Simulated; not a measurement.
# ScRu2: one candidate of a structure search, part 2 of 2

Where does this trial cell of ScRu2 go when cell and atoms are let free?

DFT PBE, scalar-relativistic, plane waves, PAW.

### 4 Spin check on a coarse mesh

input.yaml reads:

```yaml
crystal:
  lattice:
    - [0.0, 3.0001120539, 3.0001120539]
    - [3.0001120539, 0.0, 3.0001120539]
    - [3.0001120539, 3.0001120539, 0.0]
  atoms:
    - { symbol: Sc, position: [0.0, 0.0, 0.0], spin: 1.0 }
    - { symbol: Ru, position: [0.75, 0.75, 0.75], spin: 1.0 }
    - { symbol: Ru, position: [0.25, 0.25, 0.25], spin: 1.0 }
basis:
  ecutwfc: 420
kpoints:
  mp_grid: { grid: [6, 6, 6] }
hamiltonian:
  xc: pbe
scf:
  occupations: { method: gaussian, width: 0.1 }
  lower_state_search: "off"
output:
  forces: true
  stress: true
  eigenvalues: true
  populations: true
magnetization:
  spin_polarized: true
```

Started as:

```
dft run input.yaml --threads 1 --pin off --max-ram 2560MiB --backend cpu --events-out ev --progress --plain --runs-dir out
```

Standard output:

```text
[... 53 lines left out ...]
SCF 1 converged in 19 iterations: F = -13890.997376 eV  dr2 = 6.37e-12
SCF converged after 19 iterations
Magnetization: 0.0001 μB (21.5000 up, 21.5000 down)
Absolute magnetization: 0.0001 μB (∫|ρ↑−ρ↓|, with the PAW one-centre terms)
Spin contamination: 0.0000 ħ² per cell (⟨S²⟩ above its minimum at these occupations)
Per-site moments (μB) at R_I (Å): [(-3.3250780901887537e-6, 1.0717464668118901), (3.485233656380749e-5, 1.0717464668118901), (3.485233656377696e-5, 1.0717464668118901)]
Free energy (F): -13890.997376 eV
Harris-Foulkes:  -13890.997376 eV  (|F-HF|=1.46e-11)
Internal energy: -13890.970599 eV  (E = F + TS)
E sigma→0 (E₀):  -13890.983988 eV
Entropy (-TS):   -0.026777 eV (-8.926 meV/atom)
Fermi energy:    14.752058 eV
--- Per-component energies (eV) ---
  E_band       = -437.727109
  E_kinetic    = 1299.114050
  E_local      = -4202.838782  (includes V_loc(G=0)·N_el)
  E_nonlocal   = 777.302171
  E_hartree    = 1430.464125
  E_xc         = -484.525573
  E_vxc        = -606.242532  (∫ρ·V_xc dr)
  E_paw        = -7881.116923  (= ΣΔE_a)
  E_vpaw       = -565.989884  (= ΣTr[D̂ρ^β])
  E_aug_tail   = -0.000331  (compensation charges beyond the density's cutoff)
  E_ewald      = -4829.369336
  E_smearing   = -0.026777  (= −TS)
  E_closure    = -0.000000  (closes the sum)
  Σ components = -13890.997376   (vs F -13890.997376, Δ=0.00e0)
--- Forces (eV/Å), atoms counted from 1 ---
  atom   1  Sc    -0.00000000    -0.00000000    -0.00000000
  atom   2  Ru     0.00000000     0.00000000     0.00000000
  atom   3  Ru     0.00000000     0.00000000     0.00000000
  max |Σ_I F_I| component: 9.25e-17 eV/Å
--- Stress (GPa, compression-positive) ---
        0.015413      -0.000000       0.000000
        0.000000       0.015413       0.000000
        0.000000       0.000000       0.015413
  P = ⅓ Tr σ = 0.0154 GPa (0.154 kbar)
--- Band table (eV; the first three rows and the last of 32) ---
  k-point 0 ↑: bands = ["-56.8993", "-56.8554", "-32.8930", "-26.9977", "-26.9977", "-26.9977", "-26.8493", "-26.8493", "-26.8493", "-11.6688", "-11.6688", "-11.6688", "9.5476", "11.4437", "11.4437", "12.6580", "12.6580", "12.6580", "14.6078", "14.6078", "14.6078", "16.5076", "16.5076", "17.5404", "17.5404", "17.5404", "19.7287", "19.7287"]
  k-point 1 ↑: bands = ["-56.8963", "-56.8582", "-32.8965", "-26.9898", "-26.9883", "-26.9883", "-26.8597", "-26.8597", "-26.8539", "-11.6713", "-11.6661", "-11.6661", "9.9830", "11.6535", "11.6535", "12.5336", "12.7805", "12.7805", "14.4476", "14.4476", "14.8206", "15.7876", "15.7876", "16.6061", "18.1592", "18.1592", "19.5780", "19.5780"]
  k-point 2 ↑: bands = ["-56.8881", "-56.8662", "-32.9035", "-26.9627", "-26.9624", "-26.9624", "-26.8879", "-26.8879", "-26.8748", "-11.6758", "-11.6608", "-11.6608", "11.1241", "12.2497", "12.2497", "12.5274", "13.0659", "13.0659", "14.0360", "14.0360", "14.6482", "14.7737", "14.7737", "15.2045", "18.6236", "18.6236", "19.5479", "19.5479"]
  k-point 15 ↓: bands = ["-56.8806", "-56.8733", "-32.9119", "-27.0329", "-27.0011", "-26.9766", "-26.8789", "-26.8254", "-26.8169", "-11.6843", "-11.6592", "-11.6471", "11.7847", "11.8568", "11.9866", "12.9011", "12.9639", "13.6588", "13.7444", "14.1193", "14.8321", "15.0619", "15.6452", "17.0585", "17.8495", "18.1577", "19.2547", "19.4873"]
--- Löwdin populations: 3 sites ---
  site symbol       q [e]    m [muB]
     0     Sc     10.6335    -0.0000
     1     Ru     16.1223     0.0000
     2     Ru     16.1223     0.0000
  spilling = 0.002835 (of n_electrons = 43.000000)
```

Run time: 6.1 s. Hardware: 1 thread of Arm Neoverse V1, shared host; peak memory 0.33 GiB.

Site by site:

| atom | Löwdin electrons |
| --- | --- |
| Sc1 | 10.63 |
| Ru2 | 16.12 |
| Ru3 | 16.12 |

The same cell is solved with trial moments on Ru and Sc. The largest site moment that stays is 0.00 μB and the cell's total 0.00 μB. The workflow keeps spin only above 0.25 μB on a site, so the next run goes without spin.

### 5 Relaxation on the finer mesh

The end of the coarse run is made exact in the group found at a tolerance of 0.06 Å and reduced to its primitive cell.

input.yaml reads:

```yaml
crystal:
  lattice:
    - [0.0, 3.0001120539, 3.0001120539]
    - [3.0001120539, 0.0, 3.0001120539]
    - [3.0001120539, 3.0001120539, 0.0]
  atoms:
    - { symbol: Sc, position: [0.0, 0.0, 0.0] }
    - { symbol: Ru, position: [0.75, 0.75, 0.75] }
    - { symbol: Ru, position: [0.25, 0.25, 0.25] }
basis:
  ecutwfc: 420
kpoints:
  mp_grid: { grid: [14, 14, 14] }
hamiltonian:
  xc: pbe
scf:
  occupations: { method: gaussian, width: 0.1 }
output:
  forces: true
  stress: true
  eigenvalues: true
  write_density: true
  write_potential: true
  elf: true
  volumetric_format: npy
relax:
  adjacent_minimum: "off"
  f_tol: 0.01
  max_steps: 80
  cell: { stress_tol: 0.05 }
```

Started as:

```
dft run input.yaml --threads 1 --pin off --max-ram 2560MiB --backend cpu --events-out ev --progress --plain --runs-dir out
```

Standard output:

```text
Warning: RAYON_NUM_THREADS=1 ignored (pool sized by the plan → 1); use --threads N
[... 9 set-up lines as earlier in the session ...]
Crystal: 3 atoms, lattice volume = 54.006 Å³
Basis set: ecut = 420 eV, 1067 PW (Γ), exchange–correlation on 60×60×60 points (8 copies of the dense FFT grid, shifted against one another)
Bands: 26, of which v1, the nominal top of the filled ones, is band 22 counted from 1 (21 counted from 0)
[... 1 set-up line as earlier in the session ...]
Space group: Fm-3m (ITA 225), of the structure as read, at distance tolerance 3.8e-5 Å
k-points: 104 of 2744
[... 8 set-up lines as earlier in the session ...]
SCF iter   1: F=—  HF=-13891.001219 eV  |F-HF|=—  |Δ(HF+E_count)|=         —  Δρ=8.05e-3  dr2=4.35e-2  ethr=1.77e-3  ⟨swp⟩=4.2  Hψ=9309  notcnv=0
preconditioner: auto → Kerker (q_TF=auto, 2.627 Å⁻¹)  [metal: Δε(μ)=0.012 eV  Ē_g=3.762 eV  σ=0.100 eV  W_gap=0.07  n_scr=14 (ndim 8)  ℏωp=22.0 eV  f_vac=0.009  D(μ)=4.74/eV (n_scr^D=58)]
SCF iter   2: F=—  HF=-13890.997068 eV  |F-HF|=—  |Δ(HF+E_count)|=   4.15e-3  Δρ=3.43e-3  dr2=7.09e-3  ethr=1.01e-4  ⟨swp⟩=1.6  Hψ=3664  notcnv=0
SCF iter   3: F=—  HF=-13890.996597 eV  |F-HF|=—  |Δ(HF+E_count)|=   4.71e-4  Δρ=7.30e-4  dr2=2.13e-4  ethr=1.65e-5  ⟨swp⟩=2.0  Hψ=3546  notcnv=0
SCF iter   4: F=—  HF=-13890.996701 eV  |F-HF|=—  |Δ(HF+E_count)|=   1.04e-4  Δρ=1.92e-4  dr2=3.42e-5  ethr=4.96e-7  ⟨swp⟩=2.2  Hψ=4190  notcnv=0
SCF iter   5: F=—  HF=-13890.996728 eV  |F-HF|=—  |Δ(HF+E_count)|=   2.69e-5  Δρ=7.19e-5  dr2=4.87e-6  ethr=7.94e-8  ⟨swp⟩=2.0  Hψ=3717  notcnv=0
SCF iter   6: F=—  HF=-13890.996729 eV  |F-HF|=—  |Δ(HF+E_count)|=   1.34e-6  Δρ=2.87e-5  dr2=7.20e-7  ethr=1.13e-8  ⟨swp⟩=2.0  Hψ=3609  notcnv=0
SCF iter   7: F=-13890.996729 eV  HF=-13890.996729 eV  |F-HF|=1.76e-9  |Δ(HF+E_count)|=   5.69e-8  Δρ=4.50e-6  dr2=1.23e-8  ethr=2.33e-10  ⟨swp⟩=7.3  Hψ=17874  notcnv=0
SCF 1 converged in 7 iterations: F = -13890.996729 eV  dr2 = 1.23e-8
relax step   1: F+E_penalty+E_count = -13890.99672943 eV  Δ(F+E_penalty+E_count) = +0.000e0 eV  max|allowed force component| = 1.388e-17 eV/Å  Δτ_max = 0.0000 Å  P = +0.203 GPa  Ω = 54.006 Å³  (7 SCF iters, dr2 threshold 1.00e-7 eV, accepted)
Crystal: 3 atoms, lattice volume = 54.133 Å³
[... 2 set-up lines as earlier in the session ...]
iter 1 solved again at ethr=5.29e-7 eV; its pass at ethr=3.10e-3 eV (dr2=2.28e-4 eV) is discarded
SCF iter   1: F=—  HF=-13890.996766 eV  |F-HF|=—  |Δ(HF+E_count)|=         —  Δρ=4.87e-4  dr2=2.36e-4  ethr=5.29e-7  ⟨swp⟩=2.8  Hψ=13023  notcnv=0
preconditioner: auto → Kerker (q_TF=auto, 2.626 Å⁻¹)  [metal: Δε(μ)=0.019 eV  Ē_g=3.777 eV  σ=0.100 eV  W_gap=0.11  n_scr=14 (ndim 8)  ℏωp=22.0 eV  f_vac=0.005  D(μ)=4.83/eV (n_scr^D=58)]
SCF iter   2: F=—  HF=-13890.996739 eV  |F-HF|=—  |Δ(HF+E_count)|=   2.67e-5  Δρ=2.02e-4  dr2=4.67e-5  ethr=5.29e-7  ⟨swp⟩=1.5  Hψ=2774  notcnv=0
SCF iter   3: F=—  HF=-13890.996740 eV  |F-HF|=—  |Δ(HF+E_count)|=   9.31e-7  Δρ=4.21e-5  dr2=1.29e-6  ethr=1.09e-7  ⟨swp⟩=2.0  Hψ=3456  notcnv=0
iter 4 did not close the SCF: its close was put off for the readings that it lacked (scf_convergence_deferred on its scf_iter line)
SCF iter   4: F=-13890.996740 eV  HF=-13890.996740 eV  |F-HF|=8.55e-9  |Δ(HF+E_count)|=   2.52e-7  Δρ=9.12e-6  dr2=7.08e-8  ethr=3.00e-9  ⟨swp⟩=2.0  Hψ=3684  notcnv=0
iter 5 did not close the SCF: its close was put off for the readings that it lacked (scf_convergence_deferred on its scf_iter line)
SCF iter   5: F=-13890.996740 eV  HF=-13890.996740 eV  |F-HF|=3.08e-9  |Δ(HF+E_count)|=   4.80e-9  Δρ=3.37e-6  dr2=1.14e-8  ethr=1.65e-10  ⟨swp⟩=2.2  Hψ=3717  notcnv=0
SCF iter   6: F=-13890.996740 eV  HF=-13890.996740 eV  |F-HF|=2.55e-10  |Δ(HF+E_count)|=   1.09e-9  Δρ=9.56e-7  dr2=7.55e-10  ethr=2.65e-11  ⟨swp⟩=5.5  Hψ=14421  notcnv=0
SCF 2 converged in 6 iterations: F = -13890.996740 eV  dr2 = 7.55e-10
relax step   2: F+E_penalty+E_count = -13890.99674016 eV  Δ(F+E_penalty+E_count) = -1.073e-5 eV  max|allowed force component| = 1.141e-16 eV/Å  Δτ_max = 0.0000 Å  P = -0.080 GPa  Ω = 54.133 Å³  energy of the carried Pulay correction = -3.767e-5 eV  (6 SCF iters, dr2 threshold 1.03e-7 eV, accepted)
Crystal: 3 atoms, lattice volume = 54.097 Å³
iter 1 solved again at ethr=4.23e-8 eV; its pass at ethr=3.10e-3 eV (dr2=1.82e-5 eV) is discarded
SCF iter   1: F=—  HF=-13890.996753 eV  |F-HF|=—  |Δ(HF+E_count)|=         —  Δρ=1.37e-4  dr2=1.87e-5  ethr=4.23e-8  ⟨swp⟩=2.8  Hψ=13039  notcnv=0
preconditioner: auto → Kerker (q_TF=auto, 2.626 Å⁻¹)  [metal: Δε(μ)=0.019 eV  Ē_g=3.777 eV  σ=0.100 eV  W_gap=0.10  n_scr=14 (ndim 8)  ℏωp=22.0 eV  f_vac=0.005  D(μ)=4.82/eV (n_scr^D=58)]
SCF iter   2: F=—  HF=-13890.996764 eV  |F-HF|=—  |Δ(HF+E_count)|=   1.06e-5  Δρ=5.69e-5  dr2=3.67e-6  ethr=4.23e-8  ⟨swp⟩=1.5  Hψ=2778  notcnv=0
SCF iter   3: F=—  HF=-13890.996760 eV  |F-HF|=—  |Δ(HF+E_count)|=   4.17e-6  Δρ=1.17e-5  dr2=9.63e-8  ethr=8.54e-9  ⟨swp⟩=2.0  Hψ=3456  notcnv=0
iter 4 did not close the SCF: its close was put off for the readings that it lacked (scf_convergence_deferred on its scf_iter line)
SCF iter   4: F=-13890.996760 eV  HF=-13890.996760 eV  |F-HF|=6.06e-10  |Δ(HF+E_count)|=   1.91e-8  Δρ=2.40e-6  dr2=4.63e-9  ethr=2.24e-10  ⟨swp⟩=2.0  Hψ=3685  notcnv=0
iter 5 did not close the SCF: its close was put off for the readings that it lacked (scf_convergence_deferred on its scf_iter line)
SCF iter   5: F=-13890.996760 eV  HF=-13890.996760 eV  |F-HF|=1.87e-10  |Δ(HF+E_count)|=  3.89e-10  Δρ=8.64e-7  dr2=7.46e-10  ethr=1.08e-11  ⟨swp⟩=2.2  Hψ=3770  notcnv=0
SCF iter   6: F=-13890.996760 eV  HF=-13890.996760 eV  |F-HF|=1.82e-11  |Δ(HF+E_count)|=  6.37e-11  Δρ=2.61e-7  dr2=6.04e-11  ethr=1.74e-12  ⟨swp⟩=4.8  Hψ=13564  notcnv=0
SCF 3 converged in 6 iterations: F = -13890.996760 eV  dr2 = 6.04e-11
relax step   3: F+E_penalty+E_count = -13890.99675973 eV  Δ(F+E_penalty+E_count) = -1.957e-5 eV  max|allowed force component| = 5.860e-17 eV/Å  Δτ_max = 0.0000 Å  P = -0.000 GPa  Ω = 54.097 Å³  energy of the carried Pulay correction = -2.703e-5 eV  (6 SCF iters, dr2 threshold 1.59e-8 eV, accepted)
Initial wavefunctions: pseudopotential atomic-orbital guess (no wavefunctions were taken with the density)
iter 1 solved again at ethr=9.78e-8 eV; its pass at ethr=3.10e-3 eV (dr2=4.20e-5 eV) is discarded
SCF iter   1: F=—  HF=-13890.996772 eV  |F-HF|=—  |Δ(HF+E_count)|=         —  Δρ=3.10e-6  dr2=1.28e-9  ethr=9.78e-8  ⟨swp⟩=3.2  Hψ=17496  notcnv=0
eigensolver tolerance schedule: the retry pair's looser diagonalisation over-reported the residual by 32963.61 of it (diagonalisation noise at an unbounded share of the residual, at the tolerance the schedule requests for it); recorded, not acted on — ethr = c·dr2/N_el stays at c = 1.0e-1
SCF iter   2: F=—  HF=-13890.996782 eV  |F-HF|=—  |Δ(HF+E_count)|=   9.73e-6  Δρ=1.80e-6  dr2=3.97e-10  ethr=2.97e-12  ⟨swp⟩=3.4  Hψ=6693  notcnv=0
SCF iter   3: F=—  HF=-13890.996782 eV  |F-HF|=—  |Δ(HF+E_count)|=  1.27e-10  Δρ=7.62e-7  dr2=9.00e-11  ethr=1.00e-12  ⟨swp⟩=1.0  Hψ=2704  notcnv=0
iter 4 did not close the SCF: its close was put off for the readings that it lacked (scf_convergence_deferred on its scf_iter line)
SCF iter   4: F=-13890.996782 eV  HF=-13890.996782 eV  |F-HF|=0.00e0  |Δ(HF+E_count)|=  3.46e-11  Δρ=8.18e-8  dr2=7.22e-12  ethr=1.00e-12  ⟨swp⟩=1.0  Hψ=2704  notcnv=0
iter 5 did not close the SCF: its close was put off for the readings that it lacked (scf_convergence_deferred on its scf_iter line)
SCF iter   5: F=-13890.996782 eV  HF=-13890.996782 eV  |F-HF|=3.64e-12  |Δ(HF+E_count)|=  3.64e-12  Δρ=3.84e-8  dr2=1.72e-12  ethr=1.00e-12  ⟨swp⟩=1.0  Hψ=2704  notcnv=0
iter 6 did not close the SCF: its close was put off for the readings that it lacked (scf_convergence_deferred on its scf_iter line)
SCF iter   6: F=-13890.996782 eV  HF=-13890.996782 eV  |F-HF|=0.00e0  |Δ(HF+E_count)|=  5.46e-12  Δρ=8.98e-9  dr2=4.04e-14  ethr=1.00e-12  ⟨swp⟩=1.0  Hψ=2704  notcnv=0
iter 7 did not close the SCF: its close was put off for the readings that it lacked (scf_convergence_deferred on its scf_iter line)
SCF iter   7: F=-13890.996782 eV  HF=-13890.996782 eV  |F-HF|=1.82e-12  |Δ(HF+E_count)|=  1.82e-12  Δρ=3.22e-9  dr2=5.42e-15  ethr=1.00e-12  ⟨swp⟩=1.0  Hψ=2704  notcnv=0
SCF iter   8: F=-13890.996782 eV  HF=-13890.996782 eV  |F-HF|=1.82e-12  |Δ(HF+E_count)|=    0.00e0  Δρ=8.19e-10  dr2=2.08e-16  ethr=1.00e-12  ⟨swp⟩=2.2  Hψ=8065  notcnv=0
SCF 4 converged in 8 iterations: F = -13890.996782 eV  dr2 = 2.08e-16
relax step   4: F+E_penalty+E_count = -13890.99678152 eV  Δ(F+E_penalty+E_count) = -2.179e-5 eV  max|allowed force component| = 4.318e-17 eV/Å  Δτ_max = 0.0000 Å  P = -0.001 GPa  Ω = 54.097 Å³  stress off target by 5.85e-4 GPa  SCF on the basis re-selected at this cell (its energy is not comparable with the rows above)  (8 SCF iters)
basis re-selected at this cell: Δ(F+E_penalty+E_count) = -2.179e-5 eV, ΔP = -0.000 GPa vs the last step (what re-selecting the basis moved, of the pressure what is left beyond the Pulay correction that the steps carried, after the strain that the cell walked since its last selection, with what the two solves' SCF thresholds leave and, on support functions, any second-order correction that the steps lacked; it is no measure of the basis error at this ecutwfc). This SCF's stress stands 5.85e-4 GPa from its target on what of the cell is left free (relax.cell.stress_tol is 5.00e-2 GPa) and its largest allowed force component is 4.32e-17 eV/Å (relax.f_tol is 1.00e-2 eV/Å): within both
SCF converged after 8 iterations
Free energy (F): -13890.996782 eV
Harris-Foulkes:  -13890.996782 eV  (|F-HF|=1.82e-12)
Internal energy: -13890.972686 eV  (E = F + TS)
E sigma→0 (E₀):  -13890.984734 eV
Entropy (-TS):   -0.024095 eV (-8.032 meV/atom)
Fermi energy:    14.768127 eV
--- Per-component energies (eV) ---
  E_band       = -438.832687
  E_kinetic    = 1299.084618
  E_local      = -4207.109272  (includes V_loc(G=0)·N_el)
  E_nonlocal   = 777.285134
  E_hartree    = 1432.037028
  E_xc         = -484.492595
  E_vxc        = -606.195675  (∫ρ·V_xc dr)
  E_paw        = -7881.111475  (= ΣΔE_a)
  E_vpaw       = -565.971216  (= ΣTr[D̂ρ^β])
  E_aug_tail   = -0.000329  (compensation charges beyond the density's cutoff)
  E_ewald      = -4826.665794
  E_smearing   = -0.024095  (= −TS)
  E_closure    = -0.000000  (closes the sum)
  Σ components = -13890.996782   (vs F -13890.996782, Δ=0.00e0)
--- Forces (eV/Å), atoms counted from 1 ---
  atom   1  Sc    -0.00000000     0.00000000    -0.00000000
  atom   2  Ru     0.00000000     0.00000000     0.00000000
  atom   3  Ru    -0.00000000    -0.00000000     0.00000000
  max |Σ_I F_I| component: 2.78e-17 eV/Å
--- Stress (GPa, compression-positive) ---
       -0.000585       0.000000       0.000000
        0.000000      -0.000585      -0.000000
        0.000000      -0.000000      -0.000585
  P = ⅓ Tr σ = -0.0006 GPa (-0.006 kbar)
--- Band table (eV; the first three rows and the last of 104) ---
  k-point 0: bands = ["-56.9228", "-56.8791", "-32.9256", "-27.0210", "-27.0210", "-27.0210", "-26.8734", "-26.8734", "-26.8734", "-11.7004", "-11.7004", "-11.7004", "9.5209", "11.4239", "11.4239", "12.6341", "12.6341", "12.6341", "14.5814", "14.5814", "14.5814", "16.4768", "16.4768", "17.5082", "17.5082", "17.5082"]
  k-point 1: bands = ["-56.9222", "-56.8797", "-32.9263", "-27.0196", "-27.0193", "-27.0193", "-26.8754", "-26.8754", "-26.8741", "-11.7009", "-11.6999", "-11.6999", "9.6027", "11.4626", "11.4626", "12.6023", "12.6577", "12.6577", "14.5511", "14.5511", "14.6301", "16.2866", "16.2866", "17.3156", "17.6839", "17.6839"]
  k-point 2: bands = ["-56.9206", "-56.8813", "-32.9282", "-27.0154", "-27.0141", "-27.0141", "-26.8811", "-26.8811", "-26.8767", "-11.7023", "-11.6984", "-11.6984", "9.8429", "11.5781", "11.5781", "12.5327", "12.7255", "12.7255", "14.4626", "14.4626", "14.7486", "15.9009", "15.9009", "16.7974", "18.0153", "18.0153"]
  k-point 103: bands = ["-56.9022", "-56.8990", "-32.9442", "-27.0576", "-27.0231", "-26.9732", "-26.9300", "-26.8476", "-26.8434", "-11.7088", "-11.6978", "-11.6789", "11.8609", "11.9186", "11.9465", "12.6476", "13.3093", "13.7110", "13.8589", "13.9604", "14.2163", "14.9151", "15.9539", "16.6935", "17.8871", "18.0278"]
--- Relaxed structure (3 steps of the walk, 3 accepted, 1 SCFs on fresh bases) ---
  F+E_penalty+E_count = -13890.99678152 eV   max|allowed force component| = 4.318e-17 eV/Å   (the final SCF, on the basis selected at the relaxed cell)
  cell:  # Å, volume = 54.0969 Å³
    - [-1.5923037602798706e-35, 3.001792494952703, 3.001792494952703]
    - [3.001792494952703, -1.178304782607105e-34, 3.001792494952703]
    - [3.001792494952703, 3.001792494952703, 1.3375351586350924e-34]
  atoms:
    - { symbol: Sc, position: [-7.784790629306736e-35, 1.93365951923367e-35, 4.530447230942288e-35] }
    - { symbol: Ru, position: [0.7499999999999999, 0.7499999999999999, 0.7499999999999999] }
    - { symbol: Ru, position: [0.25, 0.25, 0.25] }
```

It took 32 s on 1 thread of Arm Neoverse V1, shared host; peak memory 0.42 GiB.

Step by step:

| step | energy from step 1 (eV/cell) | largest force component (eV/Å) | pressure (GPa) | volume (Å³) |
| --- | --- | --- | --- | --- |
| 1 | 0.0000 | 0.0000 | 0.20 | 54.01 |
| 2 | 0.0000 | 0.0000 | -0.08 | 54.13 |
| 3 | 0.0000 | 0.0000 | 0.00 | 54.10 |
| 4 | -0.0001 | 0.0000 | 0.00 | 54.10 |

Step 1 is the start. Step 4 repeats the geometry before it on a plane-wave basis chosen anew for that cell, so its energy need not be comparable with the rows above.

Lengths and angles in the start's conventional setting:

|  | before | after | change |
| --- | --- | --- | --- |
| a (Å) | 6.000 | 6.004 | +0.1 % |
| b (Å) | 6.000 | 6.004 | +0.1 % |
| c (Å) | 6.000 | 6.004 | +0.1 % |
| volume (Å³/atom) | 18.00 | 18.03 | +0.2 % |
| shortest distance (Å) | 2.598 | 2.600 | +0.1 % |
| space group (0.01 Å) | Fm-3m | Fm-3m | same |

The run keeps the 48 symmetry operations of the start, so it could not have lowered the symmetry.

Axes a, b and c in the maps are those of this run's conventional cell (a, b, c = 6.004, 6.004, 6.004 Å).

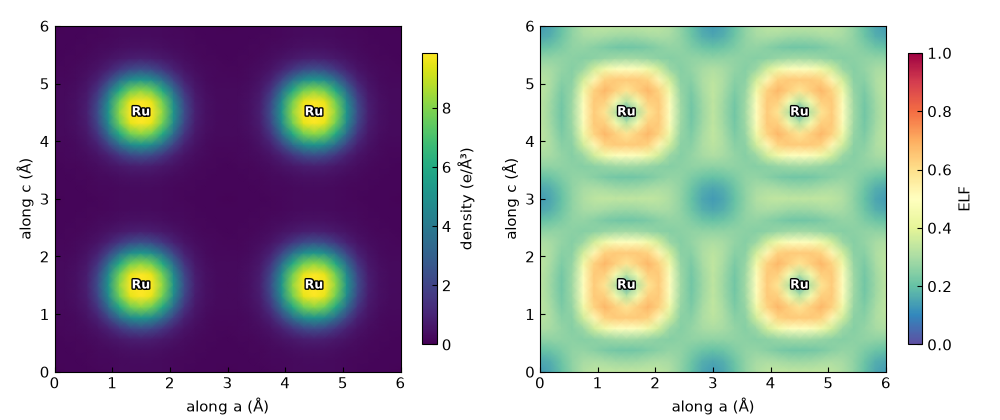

Density (left) and ELF (right) in a lattice plane of the grid's cell (edges 6.00 and 6.00 Å, at 0.250 of the third edge), which holds Ru. Only atoms in the plane are labelled. Both are smooth fields of the valence electrons: close to the nuclei they are not physical.

### 6 Results

What follows sums up all 2 parts. Changes of volume or cell count from the first structure of part 1.

| quantity | value |
| --- | --- |
| symmetry at the end (tolerance 0.05 Å) | space group Fm-3m (No. 225) |
| conventional cell | a = 6.004 Å, b = 6.004 Å, c = 6.004 Å, α = 90.00°, β = 90.00°, γ = 90.00° |
| volume | 18.03 Å³/atom |
| energy over the elements | +0.74 eV/atom |
| gap on the mesh | none (metal) |

**Reading.** The space group Fm-3m (No. 225) is kept, and the volume per atom grows by 47.9 % from the first guess. With a positive formation energy it can't be a ground state. No finished test with a distortion of lower symmetry is shown, so the end may be a saddle point. Other magnetic orders were not searched.
